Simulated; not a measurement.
# Molecular dynamics of C2H7As

System: C2H7As.
Method: RKS revPBE-d3bj/def2-SVP.

The geometry comes from this level: PBE0-D4/def2-SVP. Figures and captions count atoms from 1; the log counts them from 0 in places.

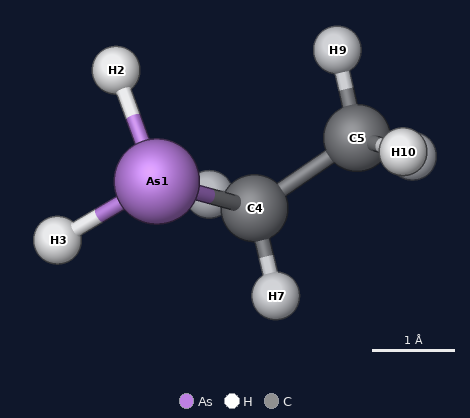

*The starting structure (ball-and-stick view, seen at a tilt; atoms are numbered from 1 in the order of the input).*

Bond lengths as drawn: As–C 1.98 Å, As–H 1.53 Å, C–C 1.52 Å and C–H 1.10 Å.

**Key numbers**

| quantity | value |
| --- | --- |
| outcome | finished |
| mean temperature over the second half | 821 K |
| trajectory | 15 steps, 7.5 fs |
| ensemble | nvt_langevin |
| temperature in the input | 1500 K |
| time step | 0.5 fs |
| potential energy (last step) | −63014.2358 eV |
| mean-field energy (last step) | −63013.7569 eV |
| dispersion energy (last step) | −0.4790 eV |
| SCF solution under orbital rotations (last step) | stable |
| largest force (length of the vector) (last step) | 3.672 eV/Å |
| dipole moment (last step) | 1.21 D |
| hardware | 4 threads of AMD EPYC, 15 GiB of memory available, shared host |
| wall time | 4.7 s (CPU time 17 s) |
| peak memory | 0.36 GiB |

So short a trajectory is not equilibrated. The logged temperature at the start can lie below the typed one, since it is counted over all degrees of freedom. The temperature stays far from the 1500 K of the thermostat over the second half: the run isn't equilibrated.

**Input file**
```yaml
crystal:
  periodic: [false, false, false]
  atoms:
    - {symbol: As, position_ang: [0.343544, 1.616581, 0.627219]}
    - {symbol: H, position_ang: [1.755621, 1.393795, 0.088272]}
    - {symbol: H, position_ang: [0.033067, 2.645685, -0.456910]}
    - {symbol: C, position_ang: [-0.460268, 0.073500, -0.326622]}
    - {symbol: C, position_ang: [-0.064026, -1.249791, 0.308362]}
    - {symbol: H, position_ang: [-0.178119, 0.106764, -1.388802]}
    - {symbol: H, position_ang: [-1.551397, 0.218921, -0.274986]}
    - {symbol: H, position_ang: [-0.553491, -2.096167, -0.199312]}
    - {symbol: H, position_ang: [1.023371, -1.417752, 0.251008]}
    - {symbol: H, position_ang: [-0.348292, -1.291525, 1.371772]}
basis:
  gaussian: {orbitals: def2-SVP}
hamiltonian: {xc: {name: revPBE}, dispersion: d3bj}
md: {timestep: 0.5 fs, n_steps: 15, ensemble: nvt_langevin, temperature: 1500, initial_velocities: maxwell_boltzmann, friction: 0.01, seed: 125}
scf: {omitted_lower_state_checks: [starts]}
```

Command:
```bash
dft run in.yaml --threads 4 --pin off --events-out ev --progress --plain --max-ram 3916MiB
```

**Output**
```
Functional definition: revPBE
  name "revPBE"
  cite "Zhang & Yang, Phys. Rev. Lett. 80, 890 (1998) doi:10.1103/PhysRevLett.80.890"
  cite "Perdew, Burke & Ernzerhof, Phys. Rev. Lett. 77, 3865 (1996) doi:10.1103/PhysRevLett.77.3865"
  parameter kappa = 1.245
  parameter beta = 0.06672455060314922
  exchange = pbe_x(kappa = kappa, mu = beta*pi^2/3)
  correlation = pbe_c(beta = beta)
these checks for a lower state are left out or cut short: starts
1085 factors; their error is unknown
mean field evaluation 1: about -63006.4245 eV, gradient 5.7e1 eV
mean field evaluation 2: about -62989.2442 eV, gradient 9.4e1 eV
mean field evaluation 4: about -63014.7633 eV, gradient 5.7e0 eV
mean field evaluation 8: about -63014.8576 eV, gradient 7.3e-2 eV
mean field evaluation 16: about -63014.7968 eV, gradient 7.8e-5 eV
mean field -63014.79676764 eV, -2315.7510682476 hartree, gradient 7.8e-5 eV, S^2 0.000000; 0 other end points of the search recorded, 0 dependent functions left out
the calculation of the forces begins
reference -63014.79680546 eV, -2315.7510696371 hartree; 26, 26 occupied and 69, 69 virtual orbitals, 1085 factors
md step     0: t =     0.00 fs  T =  1350.0 K  F+E_penalty+E_count = -63015.27599801 eV  E_kin = 1.745010 eV  (24 SCF iters)
these checks for a lower state are left out or cut short: starts, cluster_reference, orbital_swaps, neighbouring_geometries, increment
1085 factors; their error is unknown
mean field -63014.76193464 eV, -2315.7497881584 hartree, gradient 1.4e-5 eV, S^2 0.000000; 0 other end points of the search recorded, 0 dependent functions left out
[... from here on the field's lines of each further geometry are left out, up to the last ...]
md step     1: t =     0.50 fs  T =  1399.2 K  F+E_penalty+E_count = -63015.24203702 eV  E_kin = 1.808591 eV  (29 SCF iters, 3 dispersion substeps)
md step     2: t =     1.00 fs  T =  1334.1 K  F+E_penalty+E_count = -63015.17259946 eV  E_kin = 1.724423 eV  (30 SCF iters, 3 dispersion substeps)
md step     3: t =     1.50 fs  T =  1277.1 K  F+E_penalty+E_count = -63015.08116893 eV  E_kin = 1.650736 eV  (30 SCF iters, 3 dispersion substeps)
md step     4: t =     2.00 fs  T =  1124.9 K  F+E_penalty+E_count = -63014.97965553 eV  E_kin = 1.453984 eV  (30 SCF iters, 3 dispersion substeps)
md step     5: t =     2.50 fs  T =  1030.9 K  F+E_penalty+E_count = -63014.87666713 eV  E_kin = 1.332555 eV  (29 SCF iters, 3 dispersion substeps)
md step     6: t =     3.00 fs  T =  1040.7 K  F+E_penalty+E_count = -63014.77912766 eV  E_kin = 1.345263 eV  (30 SCF iters, 3 dispersion substeps)
md step     7: t =     3.50 fs  T =   946.4 K  F+E_penalty+E_count = -63014.69536657 eV  E_kin = 1.223352 eV  (30 SCF iters, 3 dispersion substeps)
md step     8: t =     4.00 fs  T =   951.1 K  F+E_penalty+E_count = -63014.62953026 eV  E_kin = 1.229374 eV  (29 SCF iters, 3 dispersion substeps)
md step     9: t =     4.50 fs  T =   909.6 K  F+E_penalty+E_count = -63014.57475418 eV  E_kin = 1.175700 eV  (29 SCF iters, 3 dispersion substeps)
md step    10: t =     5.00 fs  T =   853.6 K  F+E_penalty+E_count = -63014.51553269 eV  E_kin = 1.103426 eV  (29 SCF iters, 3 dispersion substeps)
md step    11: t =     5.50 fs  T =   877.3 K  F+E_penalty+E_count = -63014.44365756 eV  E_kin = 1.134020 eV  (29 SCF iters, 3 dispersion substeps)
md step    12: t =     6.00 fs  T =   763.1 K  F+E_penalty+E_count = -63014.36729015 eV  E_kin = 0.986436 eV  (30 SCF iters, 3 dispersion substeps)
md step    13: t =     6.50 fs  T =   754.0 K  F+E_penalty+E_count = -63014.30261055 eV  E_kin = 0.974678 eV  (30 SCF iters, 3 dispersion substeps)
md step    14: t =     7.00 fs  T =   733.8 K  F+E_penalty+E_count = -63014.25563251 eV  E_kin = 0.948459 eV  (30 SCF iters, 3 dispersion substeps)
the calculation of the forces begins
reference -63013.75686843 eV, -2315.7128526564 hartree; 26, 26 occupied and 69, 69 virtual orbitals, 1085 factors
these checks for a lower state are left out or cut short: starts
1085 factors; their error is unknown
mean field -63013.75683095 eV, -2315.7128512790 hartree, gradient 1.9e-5 eV, S^2 0.000000; 0 other end points of the search recorded, 0 dependent functions left out
the calculation of the forces begins
reference -63013.75686843 eV, -2315.7128526564 hartree; 26, 26 occupied and 69, 69 virtual orbitals, 1085 factors
md step    15: t =     7.50 fs  T =   722.6 K  F+E_penalty+E_count = -63014.23579991 eV  E_kin = 0.934007 eV  (12 SCF iters, 3 dispersion substeps)
```

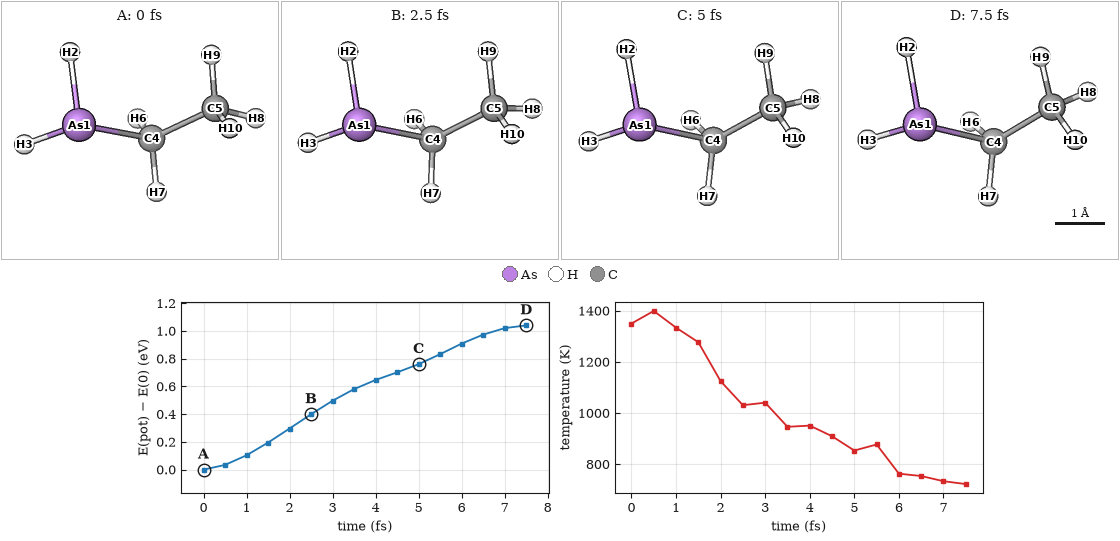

*Frames of the molecular dynamics (ball-and-stick, seen at a tilt) above the curves, on which the letters mark them.*

The trajectory kept here has 16 frames over 7.5 fs. The temperature starts at 1350 K, ranges from 723 to 1399 K and averages 821 K over the second half. The potential energy ends 1.040 eV above its first value. After an unweighted best fit of the last frame on the first, the root-mean-square displacement is 0.27 Å, and H8 has moved furthest (0.45 Å).

```
Total energy: -63014.23583739 eV, -2315.7304544411 hartree
Atom 0 at     0.347115     1.607952     0.612122 Å, force     0.170487     1.304052     0.245455 eV/Å
Atom 1 at     1.934071     1.524037     0.419682 Å, force    -0.822600    -0.322749    -0.471535 eV/Å
Atom 2 at     0.046451     2.516166    -0.643849 Å, force     0.396872    -0.091698     0.505820 eV/Å
Atom 3 at    -0.540408     0.024342    -0.307733 Å, force     0.852069     2.321877     0.279113 eV/Å
Atom 4 at     0.015306    -1.185246     0.376852 Å, force    -1.935759    -2.711665    -1.543444 eV/Å
Atom 5 at    -0.226254     0.230561    -1.362273 Å, force    -0.755368    -0.660753     0.261518 eV/Å
Atom 6 at    -1.556338     0.416036     0.013775 Å, force     0.330458    -1.023350    -0.909172 eV/Å
Atom 7 at    -0.001483    -2.104842    -0.390792 Å, force    -0.979959     0.999824     1.596950 eV/Å
Atom 8 at     1.084558    -1.161136     0.367864 Å, force     1.428457     0.460760     1.142568 eV/Å
Atom 9 at    -0.568923    -1.350208     1.361568 Å, force     1.315341    -0.276297    -1.107274 eV/Å
Dipole moment:    -0.020035    -0.203825    -0.146222 e Å
Checks for a lower state left out: starts
```

**Trajectory as extended XYZ (Å, eV, eV/Å), 16 frames, from step=0 to step=15**
```
10
Properties=species:S:1:pos:R:3:forces:R:3 step=0 time_fs=0.0 energy=-63015.27600 temperature=1350.0
As    0.3435    1.6166    0.6272   -0.0543   0.1971   0.5700
H     1.7556    1.3938    0.0883    0.2540  -0.0389  -0.1247
H     0.0331    2.6457   -0.4569   -0.0437   0.1802  -0.2251
C    -0.4603    0.0735   -0.3266   -0.0426  -0.0427  -0.1196
C    -0.0640   -1.2498    0.3084    0.0171  -0.0592   0.0211
H    -0.1781    0.1068   -1.3888    0.0597   0.0103  -0.2697
H    -1.5514    0.2189   -0.2750   -0.2667   0.0469   0.0078
H    -0.5535   -2.0962   -0.1993   -0.1255  -0.2252  -0.1204
H     1.0234   -1.4178    0.2510    0.2673  -0.0440  -0.0105
H    -0.3483   -1.2915    1.3718   -0.0653  -0.0244   0.2713
10
Properties=species:S:1:pos:R:3:forces:R:3 step=1 time_fs=0.5 energy=-63015.24204 temperature=1399.2
As    0.3431    1.6162    0.6256   -0.1069   0.0603   0.8381
H     1.7631    1.4076    0.1182    0.3254  -0.0762  -0.1966
H     0.0324    2.6261   -0.4562   -0.0760   0.3632  -0.4123
C    -0.4645    0.0669   -0.3261    0.2650   0.2517   0.2109
C    -0.0600   -1.2449    0.3135    0.6383  -0.0479  -0.2413
H    -0.1782    0.1180   -1.3781    0.0358  -0.0422  -0.5328
H    -1.5412    0.2449   -0.2422   -0.5233  -0.0376  -0.0852
H    -0.5127   -2.0909   -0.2074   -0.3451  -0.4946  -0.2727
H     1.0440   -1.4061    0.2430   -0.2193   0.0792   0.1922
H    -0.3738   -1.2946    1.3609    0.0062  -0.0559   0.4997
10
Properties=species:S:1:pos:R:3:forces:R:3 step=2 time_fs=1.0 energy=-63015.17260 temperature=1334.1
As    0.3429    1.6157    0.6241   -0.1497  -0.0653   1.1005
H     1.7703    1.4217    0.1472    0.3933  -0.1117  -0.2607
H     0.0324    2.6072   -0.4559   -0.1095   0.5424  -0.5982
C    -0.4692    0.0610   -0.3257    0.5211   0.5140   0.4538
C    -0.0559   -1.2399    0.3187    1.1490  -0.0748  -0.4805
H    -0.1775    0.1298   -1.3698   -0.0076  -0.0905  -0.7144
H    -1.5321    0.2720   -0.2106   -0.7102  -0.1228  -0.1706
H    -0.4694   -2.0882   -0.2162   -0.5272  -0.6980  -0.3917
H     1.0642   -1.3942    0.2342   -0.6408   0.1936   0.4005
H    -0.3989   -1.2989    1.3515    0.0816  -0.0870   0.6613
10
Properties=species:S:1:pos:R:3:forces:R:3 step=3 time_fs=1.5 energy=-63015.08117 temperature=1277.1
As    0.3426    1.6150    0.6230   -0.1552  -0.1649   1.3305
H     1.7789    1.4351    0.1750    0.4182  -0.1405  -0.3069
H     0.0327    2.5899   -0.4569   -0.1373   0.7000  -0.7640
C    -0.4745    0.0558   -0.3250    0.6734   0.7545   0.6072
C    -0.0516   -1.2349    0.3244    1.5297  -0.1334  -0.6842
H    -0.1763    0.1430   -1.3633   -0.0655  -0.1428  -0.8066
H    -1.5266    0.2993   -0.1824   -0.7609  -0.2260  -0.2494
H    -0.4246   -2.0874   -0.2242   -0.6808  -0.8417  -0.4766
H     1.0831   -1.3841    0.2264   -0.9849   0.3095   0.6024
H    -0.4229   -1.3041    1.3445    0.1633  -0.1147   0.7474
10
Properties=species:S:1:pos:R:3:forces:R:3 step=4 time_fs=2.0 energy=-63014.97966 temperature=1124.9
As    0.3423    1.6143    0.6220   -0.1170  -0.2487   1.5231
H     1.7896    1.4477    0.2013    0.3897  -0.1617  -0.3349
H     0.0334    2.5741   -0.4586   -0.1589   0.8380  -0.9117
C    -0.4804    0.0508   -0.3245    0.7513   0.9915   0.7191
C    -0.0470   -1.2300    0.3306    1.7298  -0.2360  -0.8366
H    -0.1754    0.1563   -1.3584   -0.1311  -0.1982  -0.8397
H    -1.5238    0.3249   -0.1563   -0.7138  -0.3428  -0.3307
H    -0.3812   -2.0867   -0.2327   -0.8004  -0.9219  -0.5078
H     1.0986   -1.3760    0.2203   -1.2102   0.4186   0.7847
H    -0.4452   -1.3093    1.3406    0.2605  -0.1389   0.7346
10
Properties=species:S:1:pos:R:3:forces:R:3 step=5 time_fs=2.5 energy=-63014.87667 temperature=1030.9
As    0.3422    1.6134    0.6210   -0.0616  -0.2967   1.6714
H     1.8014    1.4606    0.2259    0.3308  -0.1800  -0.3553
H     0.0328    2.5591   -0.4624   -0.1703   0.9474  -1.0258
C    -0.4865    0.0465   -0.3241    0.7259   1.2294   0.8620
C    -0.0425   -1.2248    0.3366    1.7932  -0.3827  -0.9066
H    -0.1765    0.1693   -1.3535   -0.1812  -0.2488  -0.8858
H    -1.5235    0.3493   -0.1316   -0.5766  -0.4757  -0.4184
H    -0.3410   -2.0850   -0.2419   -0.8889  -0.9480  -0.4850
H     1.1108   -1.3674    0.2163   -1.3476   0.5105   0.9348
H    -0.4639   -1.3138    1.3407    0.3762  -0.1555   0.6086
10
Properties=species:S:1:pos:R:3:forces:R:3 step=6 time_fs=3.0 energy=-63014.77913 temperature=1040.7
As    0.3421    1.6126    0.6199    0.0175  -0.2858   1.7602
H     1.8151    1.4736    0.2496    0.2299  -0.1964  -0.3662
H     0.0327    2.5463   -0.4692   -0.1656   1.0058  -1.0833
C    -0.4926    0.0429   -0.3236    0.5725   1.4764   1.0374
C    -0.0378   -1.2195    0.3424    1.7497  -0.5893  -1.0233
H    -0.1786    0.1840   -1.3479   -0.2167  -0.2995  -0.9486
H    -1.5270    0.3737   -0.1087   -0.3217  -0.6424  -0.5207
H    -0.3018   -2.0843   -0.2532   -0.9377  -0.8767  -0.3860
H     1.1201   -1.3564    0.2163   -1.4038   0.5814   1.0515
H    -0.4797   -1.3179    1.3414    0.4759  -0.1735   0.4788
10
Properties=species:S:1:pos:R:3:forces:R:3 step=7 time_fs=3.5 energy=-63014.69537 temperature=946.4
As    0.3421    1.6119    0.6188    0.1124  -0.2228   1.7709
H     1.8311    1.4847    0.2729    0.0841  -0.2085  -0.3691
H     0.0336    2.5371   -0.4787   -0.1395   1.0019  -1.0729
C    -0.4985    0.0393   -0.3232    0.3811   1.7353   1.1615
C    -0.0322   -1.2144    0.3477    1.5827  -0.8875  -1.2194
H    -0.1811    0.1979   -1.3439   -0.2571  -0.3509  -0.9616
H    -1.5333    0.3955   -0.0886   -0.0190  -0.8214  -0.6275
H    -0.2630   -2.0867   -0.2669   -0.9500  -0.6792  -0.1969
H     1.1253   -1.3430    0.2210   -1.3494   0.6305   1.1353
H    -0.4941   -1.3220    1.3401    0.5548  -0.1972   0.3796
10
Properties=species:S:1:pos:R:3:forces:R:3 step=8 time_fs=4.0 energy=-63014.62953 temperature=951.1
As    0.3425    1.6114    0.6177    0.1916  -0.0897   1.6827
H     1.8479    1.4939    0.2945   -0.0775  -0.2189  -0.3705
H     0.0343    2.5306   -0.4932   -0.0877   0.9214  -0.9706
C    -0.5043    0.0358   -0.3224    0.2221   1.9809   1.2047
C    -0.0261   -1.2095    0.3523    1.2685  -1.2691  -1.4211
H    -0.1847    0.2108   -1.3414   -0.3015  -0.4042  -0.9200
H    -1.5400    0.4133   -0.0715    0.2447  -0.9804  -0.7194
H    -0.2251   -2.0928   -0.2819   -0.9423  -0.3703   0.0690
H     1.1247   -1.3264    0.2298   -1.1574   0.6505   1.1889
H    -0.5079   -1.3257    1.3389    0.6394  -0.2202   0.2564
10
Properties=species:S:1:pos:R:3:forces:R:3 step=9 time_fs=4.5 energy=-63014.57475 temperature=909.6
As    0.3429    1.6110    0.6167    0.2136   0.1319   1.4982
H     1.8625    1.5029    0.3146   -0.2089  -0.2343  -0.3801
H     0.0334    2.5257   -0.5139   -0.0102   0.7635  -0.7642
C    -0.5100    0.0330   -0.3210    0.1169   2.1747   1.1670
C    -0.0203   -1.2053    0.3566    0.8288  -1.6647  -1.6089
H    -0.1876    0.2227   -1.3404   -0.3683  -0.4634  -0.8042
H    -1.5467    0.4274   -0.0549    0.4656  -1.1108  -0.8075
H    -0.1893   -2.1022   -0.2994   -0.9226   0.0136   0.3974
H     1.1192   -1.3057    0.2430   -0.8483   0.6343   1.2107
H    -0.5210   -1.3286    1.3391    0.7334  -0.2447   0.0915
10
Properties=species:S:1:pos:R:3:forces:R:3 step=10 time_fs=5.0 energy=-63014.51553 temperature=853.6
As    0.3434    1.6105    0.6159    0.1968   0.3740   1.2828
H     1.8750    1.5105    0.3341   -0.3123  -0.2513  -0.3981
H     0.0316    2.5220   -0.5365    0.0757   0.5890  -0.5246
C    -0.5160    0.0311   -0.3193    0.0925   2.3075   1.0818
C    -0.0145   -1.2015    0.3603    0.3104  -1.9941  -1.7241
H    -0.1914    0.2322   -1.3412   -0.4485  -0.5196  -0.6430
H    -1.5527    0.4369   -0.0383    0.6172  -1.1989  -0.8850
H    -0.1557   -2.1103   -0.3182   -0.9157   0.3556   0.7112
H     1.1112   -1.2835    0.2586   -0.4583   0.6030   1.2124
H    -0.5329   -1.3313    1.3410    0.8421  -0.2653  -0.1135
10
Properties=species:S:1:pos:R:3:forces:R:3 step=11 time_fs=5.5 energy=-63014.44366 temperature=877.3
As    0.3442    1.6101    0.6152    0.1840   0.5975   1.0647
H     1.8873    1.5157    0.3530   -0.4142  -0.2656  -0.4159
H     0.0308    2.5178   -0.5595    0.1580   0.4306  -0.2935
C    -0.5220    0.0294   -0.3171    0.1379   2.4032   0.9841
C    -0.0086   -1.1974    0.3639   -0.2736  -2.2630  -1.7244
H    -0.1975    0.2386   -1.3430   -0.5233  -0.5653  -0.4789
H    -1.5560    0.4422   -0.0210    0.6857  -1.2452  -0.9474
H    -0.1235   -2.1147   -0.3368   -0.9254   0.6129   0.9802
H     1.1026   -1.2612    0.2761   -0.0156   0.5717   1.2072
H    -0.5459   -1.3333    1.3449    0.9865  -0.2770  -0.3760
10
Properties=species:S:1:pos:R:3:forces:R:3 step=12 time_fs=6.0 energy=-63014.36729 temperature=763.1
As    0.3450    1.6096    0.6145    0.1847   0.8019   0.8463
H     1.8997    1.5194    0.3709   -0.5206  -0.2794  -0.4293
H     0.0326    2.5144   -0.5825    0.2308   0.2864  -0.0737
C    -0.5272    0.0279   -0.3150    0.2425   2.4512   0.8556
C    -0.0028   -1.1937    0.3677   -0.8274  -2.4686  -1.6859
H    -0.2036    0.2410   -1.3463   -0.5954  -0.6014  -0.3006
H    -1.5570    0.4431   -0.0061    0.6830  -1.2491  -0.9885
H    -0.0916   -2.1165   -0.3543   -0.9443   0.8030   1.2082
H     1.0955   -1.2381    0.2960    0.4131   0.5394   1.2023
H    -0.5589   -1.3357    1.3496    1.1335  -0.2835  -0.6344
10
Properties=species:S:1:pos:R:3:forces:R:3 step=13 time_fs=6.5 energy=-63014.30261 temperature=754.0
As    0.3456    1.6089    0.6137    0.1826   0.9851   0.6384
H     1.9113    1.5210    0.3880   -0.6228  -0.2923  -0.4429
H     0.0360    2.5130   -0.6041    0.2947   0.1528   0.1313
C    -0.5320    0.0264   -0.3130    0.4074   2.4498   0.6813
C     0.0030   -1.1902    0.3714   -1.2974  -2.6051  -1.6367
H    -0.2085    0.2395   -1.3511   -0.6704  -0.6288  -0.1010
H    -1.5572    0.4386    0.0045    0.6209  -1.2103  -1.0018
H    -0.0597   -2.1156   -0.3681   -0.9687   0.9201   1.3749
H     1.0899   -1.2134    0.3177    0.8148   0.5115   1.1926
H    -0.5673   -1.3394    1.3540    1.2390  -0.2828  -0.8360
10
Properties=species:S:1:pos:R:3:forces:R:3 step=14 time_fs=7.0 energy=-63014.25563 temperature=733.8
As    0.3463    1.6083    0.6129    0.1692   1.1532   0.4364
H     1.9225    1.5219    0.4048   -0.7203  -0.3054  -0.4597
H     0.0398    2.5137   -0.6247    0.3537   0.0236   0.3286
C    -0.5365    0.0250   -0.3106    0.6105   2.4107   0.4858
C     0.0091   -1.1874    0.3744   -1.6916  -2.6872  -1.5696
H    -0.2153    0.2360   -1.3564   -0.7284  -0.6502   0.0911
H    -1.5574    0.4290    0.0109    0.5099  -1.1348  -0.9777
H    -0.0287   -2.1117   -0.3800   -0.9876   0.9778   1.4984
H     1.0859   -1.1881    0.3418    1.1815   0.4906   1.1722
H    -0.5701   -1.3443    1.3588    1.3031  -0.2783  -1.0055
10
Properties=species:S:1:pos:R:3:forces:R:3 step=15 time_fs=7.5 energy=-63014.23580 temperature=722.6
As    0.3471    1.6080    0.6121    0.1705   1.3041   0.2455
H     1.9341    1.5240    0.4197   -0.8226  -0.3227  -0.4715
H     0.0465    2.5162   -0.6438    0.3969  -0.0917   0.5058
C    -0.5404    0.0243   -0.3077    0.8521   2.3219   0.2791
C     0.0153   -1.1852    0.3769   -1.9358  -2.7117  -1.5434
H    -0.2263    0.2306   -1.3623   -0.7554  -0.6608   0.2615
H    -1.5563    0.4160    0.0138    0.3305  -1.0233  -0.9092
H    -0.0015   -2.1048   -0.3908   -0.9800   0.9998   1.5970
H     1.0846   -1.1611    0.3679    1.4285   0.4608   1.1426
H    -0.5689   -1.3502    1.3616    1.3153  -0.2763  -1.1073
```
